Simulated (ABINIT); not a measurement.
# Single-point calculation, with input and output: ZnSe

The run: single-point calculation of ZnSe (P4/nmm, 4 atoms in the cell). Method and program: Kohn-Sham DFT of a periodic cell, PBE, JTH PAW PBE v2.0, no spin polarisation (ABINIT 10.8.3).

The structure derives from a Materials Project entry.

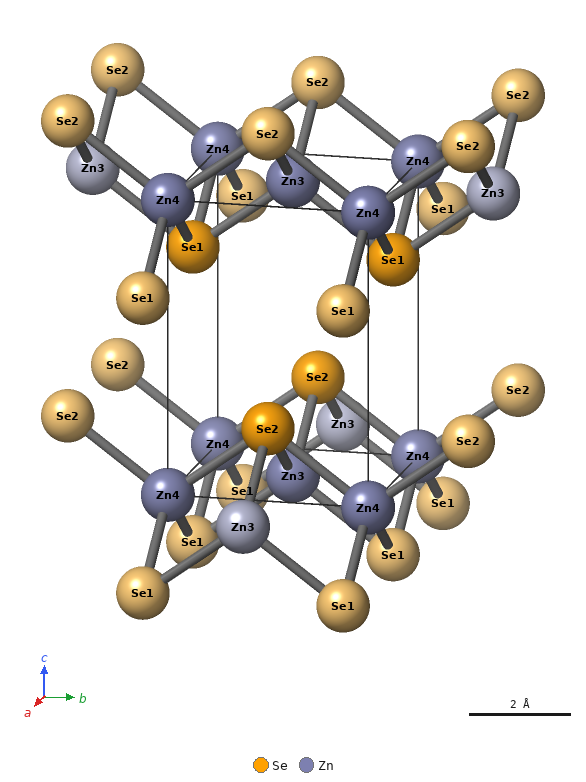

*The structure as given in the input (ball-and-stick view of the cell of the calculation, seen slightly off an axis; neighbours outside the cell are drawn fainter; atoms are numbered from 1 in the order of the input). An atom can appear more than once, as a periodic image.*

**The input**
```
# Pseudopotentials
pp_dirpath "./"
pseudos "Se.GGA_PBE-JTH.xml, Zn.GGA_PBE-JTH.xml"

# Structure
structure "poscar:POSCAR"
natom 4

# Plane-wave basis
ecut 22.0
pawecutdg 44.0
pawxcdev 0

# k points
kptopt 1
ngkpt 7 7 5
nshiftk 1
shiftk 0.0 0.0 0.0

# Exchange and correlation
ixc 11

# Bands and occupations
nband 22
occopt 3
tsmear 0.00183747

# SCF cycle
nstep 100
tolvrs 1.0e-9

# Output
iomode 3
prtwf 0
prtden 0
prteig 0
prtebands 0
enunit 2
```

**File POSCAR**
```
ZnSe
1.0
    4.1077020000      0.0000000000      0.0000000000
    0.0000000000      4.1077020000      0.0000000000
    0.0000000000      0.0000000000      6.0703500000
Se Zn
2 2
Direct
    0.5000000000      0.0000000000      0.7537200000  Se
    0.0000000000      0.5000000000      0.2462800000  Se
    0.5000000000      0.5000000000      0.0000000000  Zn
    0.0000000000      0.0000000000      0.0000000000  Zn
```

Machine: 1 thread of Arm Neoverse V2, 24 GiB of memory available, shared host.

Run as:
```bash
abinit run.abi > log 2>&1
```

**Output**
```
.Version 10.8.3 of ABINIT
 Symmetries : space group P4/n m m (#129); Bravais tP (primitive tetrag.)
================================================================================
 Values of the parameters that define the memory need of the present run
     intxc =       0    ionmov =       0      iscf =      17    lmnmax =      18
     lnmax =       6     mgfft =      50  mpssoang =       3    mqgrid =    3426
     natom =       4  nloc_mem =       2    nspden =       1   nspinor =       1
    nsppol =       1      nsym =      16    n1xccc =       1    ntypat =       2
    occopt =       3   xclevel =       2
       mpw =        3426          nfft =       64800          nkpt =          30
 PAW method is used; the additional fine FFT grid is defined by:
   mgfftf=        72    nfftf =    165888
================================================================================
================================================================================

--------------------------------------------------------------------------------
------------- Echo of variables that govern the present computation ------------
--------------------------------------------------------------------------------
 -outvars: echo values of preprocessed input variables --------
            acell      1.0000000000E+00  1.0000000000E+00  1.0000000000E+00 Bohr
              amu      7.89600000E+01  6.53900000E+01
             ecut      2.20000000E+01 Hartree
           enunit           2
              ixc          11
         kptrlatt        7    0    0      0    7    0      0    0    5
          kptrlen      5.43370225E+01
            natom           4
            nband          22
            ngfft          36      36      50
          ngfftdg          48      48      72
             nkpt          30
            nstep         100
             nsym          16
           ntypat           2
           occopt           3
        pawecutdg      4.40000000E+01 Hartree
         pawxcdev           0
           prtden           0
        prtebands           0
           prteig           0
            prtwf           0
            rprim      7.7624317868E+00  0.0000000000E+00  0.0000000000E+00
                       0.0000000000E+00  7.7624317868E+00  0.0000000000E+00
                       0.0000000000E+00  0.0000000000E+00  1.1471298988E+01
          spgroup         129
           tolvrs      1.00000000E-09
           tsmear      1.83747000E-03 Hartree
            typat      1  1  2  2
           useylm           1
           xangst      2.0538510000E+00  0.0000000000E+00  4.5753442020E+00
                       0.0000000000E+00  2.0538510000E+00  1.4950057980E+00
                       2.0538510000E+00  2.0538510000E+00  0.0000000000E+00
                       0.0000000000E+00  0.0000000000E+00  0.0000000000E+00
            xcart      3.8812158934E+00  0.0000000000E+00  8.6461474735E+00
                       0.0000000000E+00  3.8812158934E+00  2.8251515149E+00
                       3.8812158934E+00  3.8812158934E+00  0.0000000000E+00
                       0.0000000000E+00  0.0000000000E+00  0.0000000000E+00
             xred      5.0000000000E-01  0.0000000000E+00  7.5372000000E-01
                       0.0000000000E+00  5.0000000000E-01  2.4628000000E-01
                       5.0000000000E-01  5.0000000000E-01  0.0000000000E+00
                       0.0000000000E+00  0.0000000000E+00  0.0000000000E+00
            znucl       34.00000   30.00000

================================================================================

 chkinp: Checking input parameters for consistency.

================================================================================
== DATASET  1 ==================================================================

--- !DatasetInfo
iteration_state: {dtset: 1, }
dimensions: {natom: 4, nkpt: 30, mband: 22, nsppol: 1, nspinor: 1, nspden: 1, mpw: 3426, }
cutoff_energies: {ecut:  22.0, pawecutdg:  44.0, }
electrons: {nelect:   3.60000000E+01, charge:   0.00000000E+00, occopt:   3.00000000E+00, tsmear:   1.83747000E-03, }
meta: {optdriver: 0, ionmov: 0, optcell: 0, iscf: 17, paral_kgb: 0, }
...

 Exchange-correlation functional for the present dataset will be:
  GGA: Perdew-Burke-Ernzerhof functional - ixc=11
  J.P.Perdew, K.Burke, M.Ernzerhof, PRL 77, 3865 (1996)

 Real(R)+Recip(G) space primitive vectors, cartesian coordinates (Bohr,Bohr^-1):
 R(1)=  7.7624318  0.0000000  0.0000000  G(1)=  0.1288256  0.0000000  0.0000000
 R(2)=  0.0000000  7.7624318  0.0000000  G(2)=  0.0000000  0.1288256  0.0000000
 R(3)=  0.0000000  0.0000000 11.4712990  G(3)=  0.0000000  0.0000000  0.0871741
 Unit cell volume ucvol=  6.9120710E+02 bohr^3
 Angles (23,13,12)=  9.00000000E+01  9.00000000E+01  9.00000000E+01 degrees

 Coarse grid specifications (used for wave-functions):

 getcut: wavevector=  0.0000  0.0000  0.0000  ngfft=  36  36  50
         ecut(hartree)=     22.000   => boxcut(ratio)=   2.06434

 Fine grid specifications (used for densities):

 getcut: wavevector=  0.0000  0.0000  0.0000  ngfft=  48  48  72
         ecut(hartree)=     44.000   => boxcut(ratio)=   2.07087

--- Pseudopotential description ------------------------------------------------
- pspini: atom type   1  psp file is ./Se.GGA_PBE-JTH.xml
 Pseudopotential format is: paw10
 basis_size (lnmax)=  4 (lmn_size=  8), orbitals=   0   0   1   1
 Spheres core radius: rc_sph= 2.21132333
 Shapefunction is BESSEL type: shapef(r,l)=aa(1,l)*jl(q(1,l)*r)+aa(2,l)*jl(q(2,l)*r)
 Radius for shape functions =  2.00656599
 Compensation charge density is not taken into account in XC energy/potential

- pspini: atom type   2  psp file is ./Zn.GGA_PBE-JTH.xml
 Pseudopotential format is: paw10
 basis_size (lnmax)=  6 (lmn_size= 18), orbitals=   0   0   1   1   2   2
 Spheres core radius: rc_sph= 2.30769763
 Shapefunction is SIN type: shapef(r)=[sin(pi*r/rshp)/(pi*r/rshp)]**2
 Radius for shape functions =  1.80965103
 Compensation charge density is not taken into account in XC energy/potential

   2.83970542E+03                                ecore*ucvol(ha*bohr**3)
--------------------------------------------------------------------------------

================================================================================

--- !BeginCycle
iteration_state: {dtset: 1, }
solver: {iscf: 17, nstep: 100, nline: 4, wfoptalg: 10, }
tolerances: {tolvrs: 1.00E-09, }
...

     iter   Etot(hartree)      deltaE(h)  residm     nres2
 ETOT  1  -147.21772555997    -1.472E+02 4.588E+00 4.307E+00
 ETOT  2  -147.87689033015    -6.592E-01 4.203E-01 2.377E+00
 ETOT  3  -147.86058212679     1.631E-02 3.734E-02 7.679E-01
 ETOT  4  -147.86095005004    -3.679E-04 2.234E-02 1.529E-01
 ETOT  5  -147.86136056565    -4.105E-04 1.166E-02 3.302E-02
 ETOT  6  -147.86134423395     1.633E-05 5.716E-03 1.978E-03
 ETOT  7  -147.86137263708    -2.840E-05 3.987E-03 6.961E-04
 ETOT  8  -147.86138188793    -9.251E-06 4.195E-03 9.950E-05
 ETOT  9  -147.86138264504    -7.571E-07 1.510E-03 1.012E-05
 ETOT 10  -147.86138303111    -3.861E-07 1.938E-03 1.112E-05
 ETOT 11  -147.86138303681    -5.700E-09 1.019E-03 2.326E-06
 ETOT 12  -147.86138305112    -1.431E-08 8.143E-04 4.230E-07
 ETOT 13  -147.86138305230    -1.182E-09 6.967E-04 1.769E-07
 ETOT 14  -147.86138305157     7.338E-10 8.375E-04 7.440E-09
 ETOT 15  -147.86138305171    -1.407E-10 7.707E-04 3.041E-09
 ETOT 16  -147.86138305172    -1.543E-11 9.295E-04 1.258E-09
 ETOT 17  -147.86138305172     2.444E-12 8.561E-04 1.944E-10

 At SCF step   17       nres2   =  1.94E-10 < tolvrs=  1.00E-09 =>converged.

 Cartesian components of stress tensor (hartree/bohr^3)
  sigma(1 1)=  1.10632947E-05  sigma(3 2)=  0.00000000E+00
  sigma(2 2)=  1.10632947E-05  sigma(3 1)=  0.00000000E+00
  sigma(3 3)=  9.25731606E-06  sigma(2 1)=  0.00000000E+00

--- !ResultsGS
iteration_state: {dtset: 1, }
comment   : Summary of ground state results
lattice_vectors:
- [  7.7624318,   0.0000000,   0.0000000, ]
- [  0.0000000,   7.7624318,   0.0000000, ]
- [  0.0000000,   0.0000000,  11.4712990, ]
lattice_lengths: [   7.76243,    7.76243,   11.47130, ]
lattice_angles: [ 90.000,  90.000,  90.000, ] # degrees, (23, 13, 12)
lattice_volume:   6.9120710E+02
convergence: {deltae:  2.444E-12, res2:  1.944E-10, residm:  8.561E-04, diffor: null, }
etotal    :  -1.47861383E+02
entropy   :   0.00000000E+00
fermie    :   9.14408971E-02
cartesian_stress_tensor: # hartree/bohr^3
- [  1.10632947E-05,   0.00000000E+00,   0.00000000E+00, ]
- [  0.00000000E+00,   1.10632947E-05,   0.00000000E+00, ]
- [  0.00000000E+00,   0.00000000E+00,   9.25731606E-06, ]
pressure_GPa:  -3.0778E-01
xred      :
- [  5.0000E-01,   0.0000E+00,   7.5372E-01, Se]
- [  0.0000E+00,   5.0000E-01,   2.4628E-01, Se]
- [  5.0000E-01,   5.0000E-01,   0.0000E+00, Zn]
- [  0.0000E+00,   0.0000E+00,   0.0000E+00, Zn]
cartesian_forces: # hartree/bohr
- [  3.15039008E-30,   3.56959521E-30,   1.78907701E-03, ]
- [ -3.35364105E-30,  -3.74743981E-30,  -1.78907701E-03, ]
- [ -1.01625486E-31,   2.66766902E-31,   2.75072912E-31, ]
- [  3.04876459E-31,  -8.89223005E-32,  -2.75072912E-31, ]
force_length_stats: {min:   3.96430859E-31, max:   1.78907701E-03, mean:   8.94538504E-04, }
...

 Integrated electronic density in atomic spheres:
 ------------------------------------------------
 Atom  Sphere_radius  Integrated_density
    1        2.21132          3.93765824
    2        2.21132          3.93765824
    3        2.30770         10.70634156
    4        2.30770         10.70634156

================================================================================

 ----iterations are completed or convergence reached----

 Mean square residual over all n,k,spin=   31.054E-07; max=  85.610E-05
 reduced coordinates (array xred) for    4 atoms
       0.500000000000      0.000000000000      0.753720000000
       0.000000000000      0.500000000000      0.246280000000
       0.500000000000      0.500000000000      0.000000000000
       0.000000000000      0.000000000000      0.000000000000
 rms dE/dt=  8.3785E-03; max dE/dt=  2.0523E-02; dE/dt below (all hartree)
    1      -0.000000000000     -0.000000000000     -0.020523037277
    2       0.000000000000      0.000000000000      0.020523037277
    3       0.000000000000     -0.000000000000     -0.000000000000
    4      -0.000000000000      0.000000000000      0.000000000000

 cartesian coordinates (angstrom) at end:
    1      2.05385100000000     0.00000000000000     4.57534420200000
    2      0.00000000000000     2.05385100000000     1.49500579800000
    3      2.05385100000000     2.05385100000000     0.00000000000000
    4      0.00000000000000     0.00000000000000     0.00000000000000

 cartesian forces (hartree/bohr) at end:
    1      0.00000000000000     0.00000000000000     0.00178907700845
    2     -0.00000000000000    -0.00000000000000    -0.00178907700845
    3     -0.00000000000000     0.00000000000000     0.00000000000000
    4      0.00000000000000    -0.00000000000000    -0.00000000000000
 frms,max,avg= 7.3038763E-04 1.7890770E-03   0.000E+00  0.000E+00  0.000E+00 h/b

 cartesian forces (eV/Angstrom) at end:
    1      0.00000000000000     0.00000000000000     0.09199803871138
    2     -0.00000000000000    -0.00000000000000    -0.09199803871138
    3     -0.00000000000000     0.00000000000000     0.00000000000000
    4      0.00000000000000    -0.00000000000000    -0.00000000000000
 frms,max,avg= 3.7558042E-02 9.1998039E-02   0.000E+00  0.000E+00  0.000E+00 e/A
 length scales=  1.000000000000  1.000000000000  1.000000000000 bohr
              =  0.529177210544  0.529177210544  0.529177210544 angstroms
 Fermi (or HOMO) energy (hartree) =   0.09144   Average Vxc (hartree)=  -0.31333
 Eigenvalues (hartree) for nkpt=  30  k points:
 kpt#   1, nband= 22, wtk=  0.00408, kpt=  0.0000  0.0000  0.0000 (reduced coord)
  -0.41811   -0.38446   -0.19083   -0.19068   -0.18781   -0.18781   -0.18543   -0.17348
  -0.17348   -0.16912   -0.16667   -0.15893   -0.09440   -0.02288   -0.02288    0.05450
   0.05497    0.05497    0.12661    0.12714    0.16751    0.26950
      occupation numbers for kpt#   1
   2.00000    2.00000    2.00000    2.00000    2.00000    2.00000    2.00000    2.00000
   2.00000    2.00000    2.00000    2.00000    2.00000    2.00000    2.00000    2.00000
   2.00000    2.00000    0.00000    0.00000    0.00000    0.00000
 prteigrs : prtvol=0 or 1, do not print more k-points.

 Fermi (or HOMO) energy (eV) =   2.48823   Average Vxc (eV)=  -8.52623
 Eigenvalues (   eV  ) for nkpt=  30  k points:
 kpt#   1, nband= 22, wtk=  0.00408, kpt=  0.0000  0.0000  0.0000 (reduced coord)
 -11.37739  -10.46160   -5.19272   -5.18879   -5.11045   -5.11045   -5.04572   -4.72056
  -4.72056   -4.60208   -4.53531   -4.32461   -2.56866   -0.62252   -0.62252    1.48298
   1.49593    1.49593    3.44518    3.45972    4.55814    7.33359
 prteigrs : prtvol=0 or 1, do not print more k-points.

--- !EnergyTerms
iteration_state     : {dtset: 1, }
comment             : Components of total free energy in Hartree
kinetic             :  1.98736610042456E+01
hartree             :  6.07083180514373E+01
xc                  : -1.60814130499146E+01
Ewald energy        : -6.96086089715550E+01
psp_core            :  4.10832788987687E+00
local_psp           : -1.86110363239571E+02
PAW spherical_terms :  3.92486949628090E+01
internal            : -1.47861383352672E+02
'-kT*entropy'       : -9.80227071364123E-12
total_energy        : -1.47861383352682E+02
total_energy_eV     : -4.02351321327489E+03
...

--- !EnergyTermsDC
iteration_state     : {dtset: 1, }
comment             : '"Double-counting" decomposition of free energy'
band_energy         : -5.45024131280566E+00
Ewald energy        : -6.96086089715550E+01
psp_core            :  4.10832788987687E+00
xc_dc               : -6.54294044612083E+01
PAW spherical_terms : -1.14814561960170E+01
internal            : -1.47861383051709E+02
'-kT*entropy'       : -9.80227071364123E-12
total_energy_dc     : -1.47861383051719E+02
total_energy_dc_eV  : -4.02351320508527E+03
...

--- !EnergyTermsWithPAWCore
iteration_state     : {dtset: 1, }
comment             : 'Components of total free energy, including PAW core contributions'
Total energy        : -8.45238439610635E+03
Total energy DC     : -8.45238439580539E+03
Total energy (eV)   : -2.30001096501953E+05
Total energy DC (eV): -2.30001096493763E+05
...

 Cartesian components of stress tensor (hartree/bohr^3)
  sigma(1 1)=  1.10632947E-05  sigma(3 2)=  0.00000000E+00
  sigma(2 2)=  1.10632947E-05  sigma(3 1)=  0.00000000E+00
  sigma(3 3)=  9.25731606E-06  sigma(2 1)=  0.00000000E+00

-Cartesian components of stress tensor (GPa)         [Pressure= -3.0778E-01 GPa]
- sigma(1 1)=  3.25493367E-01  sigma(3 2)=  0.00000000E+00
- sigma(2 2)=  3.25493367E-01  sigma(3 1)=  0.00000000E+00
- sigma(3 3)=  2.72359642E-01  sigma(2 1)=  0.00000000E+00

== END DATASET(S) ==============================================================
================================================================================

 -outvars: echo values of variables after computation  --------
            acell      1.0000000000E+00  1.0000000000E+00  1.0000000000E+00 Bohr
           etotal     -1.4786138305E+02
            fcart      3.1503900753E-30  3.5695952063E-30  1.7890770085E-03
                      -3.3536410480E-30 -3.7474398074E-30 -1.7890770085E-03
                      -1.0162548630E-31  2.6676690154E-31  2.7507291232E-31
                       3.0487645890E-31 -8.8922300514E-32 -2.7507291232E-31
            rprim      7.7624317868E+00  0.0000000000E+00  0.0000000000E+00
                       0.0000000000E+00  7.7624317868E+00  0.0000000000E+00
                       0.0000000000E+00  0.0000000000E+00  1.1471298988E+01
           strten      1.1063294678E-05  1.1063294678E-05  9.2573160642E-06
                       0.0000000000E+00  0.0000000000E+00  0.0000000000E+00
           xangst      2.0538510000E+00  0.0000000000E+00  4.5753442020E+00
                       0.0000000000E+00  2.0538510000E+00  1.4950057980E+00
                       2.0538510000E+00  2.0538510000E+00  0.0000000000E+00
                       0.0000000000E+00  0.0000000000E+00  0.0000000000E+00
             xred      5.0000000000E-01  0.0000000000E+00  7.5372000000E-01
                       0.0000000000E+00  5.0000000000E-01  2.4628000000E-01
                       5.0000000000E-01  5.0000000000E-01  0.0000000000E+00
                       0.0000000000E+00  0.0000000000E+00  0.0000000000E+00
 Calculation completed.
```

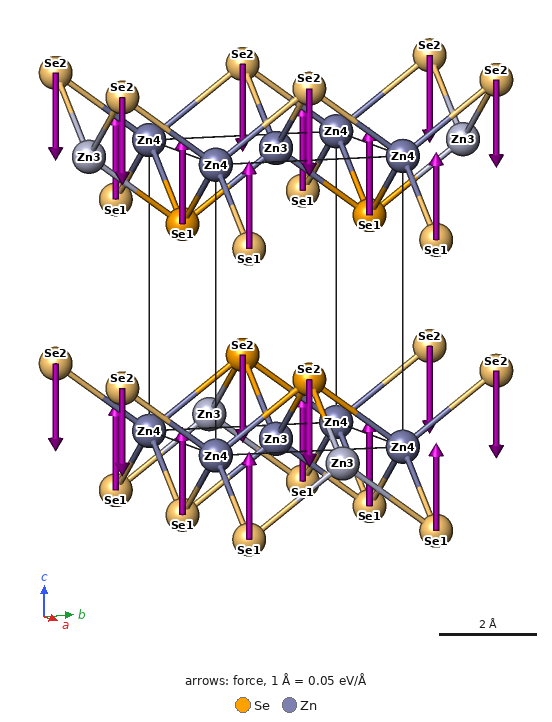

*Forces on the atoms as pink arrows (ball-and-stick view of the cell of the calculation, seen slightly off an axis; neighbours outside the cell are drawn fainter; atoms are numbered from 1 in the order of the input).*

The largest act on Se1, Se2 (0.09 eV/Å). The geometry is not a stationary point of this energy.

**Summary**

```tsv
quantity	value
outcome	converged
space group (tolerance 0.01 Å)	P4/nmm (129)
electrons treated	36
free energy	−4023.5132 eV
Fermi energy	2.488 eV
gap on the k-point mesh	1.95 eV
pressure	−0.31 GPa
largest force (length of the vector)	0.092 eV/Å
wall time	1.8 min
peak memory	0.19 GiB
```
